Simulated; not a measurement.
# NaI: the cost of one run

Computed with an electronic-structure code (DFT PBE+D3(BJ), scalar-relativistic, plane waves, PAW, unless a step's input says otherwise).

### 1 Starting point

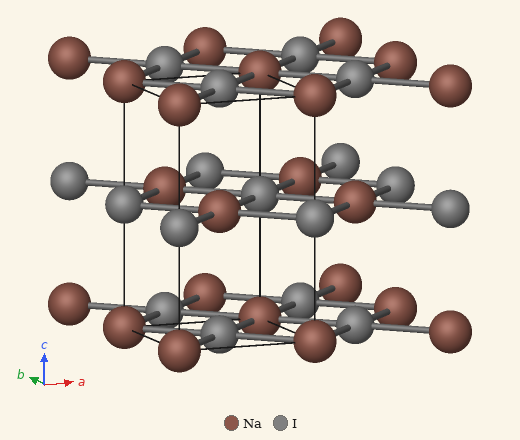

The starting structure, seen slightly off an axis (sodium brown, iodine grey). 2×2×1 cells are drawn. Atoms on the faces are drawn again on the opposite ones. The cell drawn here is the conventional one.

As a file:

```cif
data_structure
_symmetry_space_group_name_H-M 'I4/mmm'
_symmetry_Int_Tables_number 139
_cell_length_a 4.4290
_cell_length_b 4.4290
_cell_length_c 7.5600
_cell_angle_alpha 90.000
_cell_angle_beta 90.000
_cell_angle_gamma 90.000
_cell_volume 148.30
loop_
_atom_site_label
_atom_site_type_symbol
_atom_site_symmetry_multiplicity
_atom_site_Wyckoff_symbol
_atom_site_fract_x
_atom_site_fract_y
_atom_site_fract_z
_atom_site_occupancy
Na1 Na 2 a 0.00000 0.00000 0.00000 1
I1 I 2 b 0.50000 0.50000 0.00000 1
```

A structure generator made this guess: sheets of the NaI type stacked in turn (I4/mmm, No. 139). Lengths come from tabulated atomic sizes and are only a guess.

### 2 A first look at the guess

Contents of input.yaml:

```yaml
crystal:
  lattice:
    - [-2.2145135, 2.2145135, 3.78]
    - [2.2145135, -2.2145135, 3.78]
    - [2.2145135, 2.2145135, -3.78]
  atoms:
    - { symbol: Na, position: [0.0, 0.0, 0.0] }
    - { symbol: I, position: [0.5, 0.5, 0.0] }
basis:
  ecutwfc: 420
kpoints:
  mp_grid: { grid: [6, 6, 6] }
hamiltonian:
  xc: pbe
  dispersion: d3bj
scf:
  occupations: { method: gaussian, width: 0.1 }
  lower_state_search: "off"
output:
  forces: true
  stress: true
  eigenvalues: true
```

Command:

```sh
$ dft run input.yaml --threads 1 --pin off --max-ram 2048MiB --backend cpu --events-out ev --progress --plain --runs-dir out
```

Q: Estimate wall time and peak memory on 1 thread of Arm Neoverse V1, shared host.

About 2.9 s, with a peak of 0.34 GiB.
